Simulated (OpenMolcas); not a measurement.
SnH$_{2}$F$_{2}$ (charge +1): single-point calculation (part 1 of 2)

SnH$_{2}$F$_{2}$, charge +1, multiplicity 2, computed with SVWN5/def2-SVP, UKS (OpenMolcas 26.06).

The geometry is that of the parent species in another charge or spin state. The geometry comes from this level: PBE0-D4/def2-TZVP.

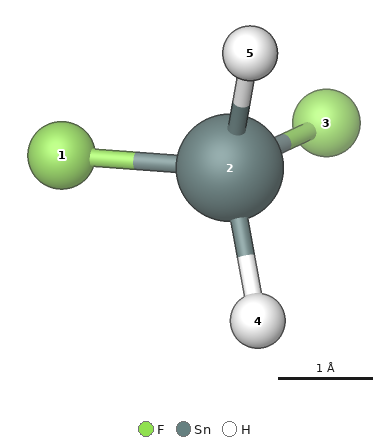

**Figure 1.** The structure (ball-and-stick view, seen at a tilt; atoms are numbered from 1 in the order of the input). Sticks mark near contacts. Bond lengths as drawn: F–Sn 1.91 Å and H–Sn 1.69 Å.

Input:
```
>>> EXPORT MOLCAS_PRINT=2

&GATEWAY
 BasLib = $CurrDir
 Coord
 5
 angstrom
 F       -0.343500      -0.356300       1.741400
 Sn       0.128900      -0.073200      -0.086200
 F       -1.231200       1.110700      -0.712400
 H       -0.087400      -1.547100      -0.889100
 H        1.583200       0.792100      -0.095000
 Basis = def2-SVP
 Group = NoSym

&SEWARD
 GridInput
 Grid=UltraFine
 End of Grid

&SCF
 UHF
 Charge = 1
 Spin = 2
 KSDFT = SVWN5
 Thresholds = 1e-10 1e-07 1e-07 1e-05
 PrOrbitals = 1 1
```

Run on 1 thread of Arm Neoverse V2, 24 GiB of memory available, shared host.

Run as:
```bash
export MOLCAS_MEM=1860
pymolcas test.inp > test.log
```

The program's output:
```
--- Start Module: gateway ---

                                              &GATEWAY

                       available to each process: 1.9 GB of memory, 1 thread

 Basis Set     1 Label: F.DEF2-SVP
 Basis set is read from library:.
 basistype.tbl is not found

 Basis Set     2 Label: SN.DEF2-SVP
 Basis set is read from library:.
 basistype.tbl is not found

 Basis Set     3 Label: F.DEF2-SVP
 Basis set is read from library:.
 basistype.tbl is not found

 Basis Set     4 Label: H.DEF2-SVP
 Basis set is read from library:.
 basistype.tbl is not found

++    Symmetry information:
      ---------------------

                    Character Table for C1

                             E
                    a        1  x, y, xy, Rz, z, xz, Ry, yz, Rx, I
--

++    Basis set information:
      ----------------------

      Basis set label: F.DEF2-SVP.........

      Electronic valence basis set:
      ------------------
      Associated Effective Charge   9.000000 au
      Associated Actual Charge      9.000000 au
      Nuclear Model: Point charge

      Shell  nPrim  nBasis  Cartesian Spherical Contaminant
         s       7       3        X
         p       4       2        X
         d       1       1                 X

      Basis set label: SN.DEF2-SVP....ECP.....

      Electronic valence basis set:
      ------------------
      Associated Effective Charge  22.000000 au
      Associated Actual Charge     50.000000 au
      Nuclear Model: Point charge

      Shell  nPrim  nBasis  Cartesian Spherical Contaminant
         s      10       4        X
         p       7       4        X
         d       6       2                 X

      Pseudo Potential specification:
      =======================================

      Number of Core Electrons:  28

      Potential  nTerms
           H       2
         s-H       4
         p-H       6
         d-H       6

      Effective Core Potential specification:
      =======================================

      Basis set label: F.DEF2-SVP.........

      Electronic valence basis set:
      ------------------
      Associated Effective Charge   9.000000 au
      Associated Actual Charge      9.000000 au
      Nuclear Model: Point charge

      Shell  nPrim  nBasis  Cartesian Spherical Contaminant
         s       7       3        X
         p       4       2        X
         d       1       1                 X

      Basis set label: H.DEF2-SVP.........

      Electronic valence basis set:
      ------------------
      Associated Effective Charge   1.000000 au
      Associated Actual Charge      1.000000 au
      Nuclear Model: Point charge

      Shell  nPrim  nBasis  Cartesian Spherical Contaminant
         s       4       2        X
         p       1       1        X
--

++    Molecular structure info:
      -------------------------

                    ************************************************
                    **** Cartesian Coordinates / bohr, angstrom ****
                    ************************************************

     Center  Label                x              y              z                     x              y              z
        1      F1              -0.649121      -0.673309       3.290769             -0.343500      -0.356300       1.741400
        2      SN2              0.243586      -0.138328      -0.162894              0.128900      -0.073200      -0.086200
        3      F3              -2.326631       2.098919      -1.346241             -1.231200       1.110700      -0.712400
        4      H4              -0.165162      -2.923595      -1.680155             -0.087400      -1.547100      -0.889100
        5      H5               2.991814       1.496852      -0.179524              1.583200       0.792100      -0.095000

                    ***************************************
                    *    InterNuclear Distances / bohr    *
                    ***************************************

               1 F1            2 SN2           3 F3            4 H4            5 H5
    1 F1       0.000000
    2 SN2      3.607066        0.000000
    3 F3       5.656956        3.607159        0.000000
    4 H4       5.477964        3.197948        5.478056        0.000000
    5 H5       5.478042        3.197945        5.478099        5.635490        0.000000

                    *******************************************
                    *    InterNuclear Distances / angstrom    *
                    *******************************************

               1 F1            2 SN2           3 F3            4 H4            5 H5
    1 F1       0.000000
    2 SN2      1.908777        0.000000
    3 F3       2.993532        1.908826        0.000000
    4 H4       2.898814        1.692281        2.898862        0.000000
    5 H5       2.898855        1.692280        2.898885        2.982173        0.000000
--

            Nuclear Potential Energy            144.60973699 au

--- Stop Module: gateway /rc=_RC_ALL_IS_WELL_ ---

--- Start Module: seward ---

                                              &SEWARD

                       available to each process: 1.9 GB of memory, 1 thread

               SEWARD will generate:
                  Multipole Moment integrals up to order  2
                  Kinetic Energy integrals
                  Nuclear Attraction integrals (point charge)
                  One-Electron Hamiltonian integrals modified with ECP contributions
                  Velocity integrals
                  Pseudo Potential integrals
                  Orbital angular momentum around ( -0.1531   0.0567   0.0972 )
                  Velocity quadrupole around ( -0.1531   0.0567   0.0972 )
                  Two-Electron Repulsion integrals

                   Integrals are discarded if absolute value <: 1.00E-14
                   Integral cutoff threshold is set to       <: 1.00E-16

            Nuclear Potential Energy            144.60973699 au

      Basis set specifications :
      Symmetry species         a
      Basis functions           64

--- Stop Module: seward /rc=_RC_ALL_IS_WELL_ ---

--- Start Module: scf ---

                                                &SCF

                       available to each process: 1.9 GB of memory, 1 thread

++    Input section:
      --------------

      Header of the integral files:

      Cartesian coordinates in angstrom:
      -----------------------------------------------------
      No.  Label        X            Y            Z
      -----------------------------------------------------
       1   F1        -0.34350000  -0.35630000   1.74140000
       2   SN2        0.12890000  -0.07320000  -0.08620000
       3   F3        -1.23120000   1.11070000  -0.71240000
       4   H4        -0.08740000  -1.54710000  -0.88910000
       5   H5         1.58320000   0.79210000  -0.09500000
      -----------------------------------------------------
      Nuclear repulsion energy =  144.60973699
--

++    Orbital specifications:
      -----------------------

      Symmetry species               1
                                     a
      Frozen orbitals                0
      Start temperature = 0.500
      End temperature   = 0.010
      Temperature Factor= 0.460
      Deleted orbitals               0
      Total number of orbitals      64
      Number of basis functions     64
--

      Molecular charge                           1.000

      Numerical integration parameters
      --------------------------------
      Radial quadrature type:                         MHL
      Size of radial grid:                            99
      Lebedev angular grid:                           41
      Angular grid pruned with the crowding factor:  1.00E+10
                                 and fading factor:  1.00E+01
      Screening threshold for integral computation:   1.00E-11
      Radial quadrature accuracy:                     1.00E-25
      Maximum batch size:                             128
      AO values are stored on disk
      The same grid will be used for all iterations.

      DFT functional specifications
      -----------------------------
      Using Libxc version: 6.2.2
      Please cite the following reference:
      S. Lehtola, C. Steigemann, M. J.T. Oliveira, and M. A.L. Marques.,  SoftwareX 7, 1–5 (2018) doi:10.1016/j.softx.2017.11.002

      * Slater exchange
        - P. A. M. Dirac.,  Math. Proc. Cambridge Philos. Soc. 26, 376 (1930) doi:10.1017/S0305004100016108
        - F. Bloch.,  Z. Phys. 57, 545 (1929) doi:10.1007/BF01340281
      * Vosko, Wilk & Nusair (VWN5)

++    Optimization specifications:
      ----------------------------

      SCF Algorithm: Conventional USCF
      D(i)-D(i-1) density differences are used
      Number of density matrices in core                 5
      Maximum number of NDDO SCF iterations            400
      Maximum number of HF SCF iterations              400
      Threshold for SCF energy change             1.00E-10
      Threshold for density matrix                1.00E-07
      Threshold for Fock matrix                   1.00E-07
      Threshold for linear dependence             1.00E-09
      Threshold at which DIIS is turned on        1.50E-01
      Maximum depth in the DIIS procedure                5
      Maximum depth in the BFGS Hessian update          30
      Threshold at which QNR/C2DIIS is turned on  7.50E-02
      Threshold for Norm(delta) (QNR/C2DIIS)      1.00E-05
      All orbitals punched on: UHFORB
--

      Input vectors read from INPORB
      Orbital file label: *Guess orbitals

++ Convergence information
                               UHF SVWN5      iterations: Energy and convergence statistics

Iter     Tot. SVWN5      One-elec.       Two-elec.     Energy      Max Dij or  Max Fij      DNorm      TNorm      AccCon     Time
         Energy          Energy          Energy        Change      Delta Norm                                                in Sec.
   1  -390.426383341  -921.001203283   385.965082951   0.00E+00    6.11E-01*   1.68E+01*    1.08E+01   1.52E+02   None         1.
   2  -410.550951323  -980.899452418   425.738764104  -2.01E+01*   3.98E-01*   3.87E-01*    9.58E+00   1.58E+02   EDIIS        0.
   3  -410.764200507  -944.048030551   388.674093052  -2.13E-01*   2.36E-01*   2.56E-01*    6.83E+00   1.52E+02   EDIIS        0.
   4  -412.076151211  -982.213376065   425.527487862  -1.31E+00*   6.74E-01*   2.13E-01*    3.99E+00   1.58E+02   EDIIS        0.
   5  -410.116292776  -957.447075739   402.721045972   1.96E+00*   4.35E-01*   9.78E-02*    4.16E+00   1.55E+02   EDIIS        0.
   6  -412.831163019  -964.261518670   406.820618660  -2.71E+00*   2.14E-01*   8.84E-02*    2.14E+00   1.55E+02   EDIIS        0.
   7  -412.843688338  -976.054835222   418.601409893  -1.25E-02*   3.45E-01*   4.96E-02*    1.27E+00   1.57E+02   EDIIS        0.
   8  -413.000802249  -970.832311027   413.221771786  -1.57E-01*   5.51E-01*   4.65E-02*    8.50E-01   1.56E+02   EDIIS        0.
   9  -412.954634732  -972.418651954   414.854280231   4.62E-02*   1.19E-01*   1.70E-02*    6.95E-01   1.57E+02   EDIIS        0.
  10  -413.002678306  -971.030249145   413.417833847  -4.80E-02*   8.42E-02*   1.31E-02*    2.60E-01   1.56E+02   EDIIS        0.
  11  -413.006063443  -970.537659960   412.921859525  -3.39E-03*   1.18E-01*   6.75E-03*    8.55E-02   1.56E+02   EDIIS        0.

       Fermi aufbau procedure completed!
      nOcc(alpha)=   21
      nOcc(beta) =   20
```

The OpenMolcas run behind this (5 atoms in its input) took 15 s on one thread of Arm Neoverse V2. The machine was shared, so the time is rough.
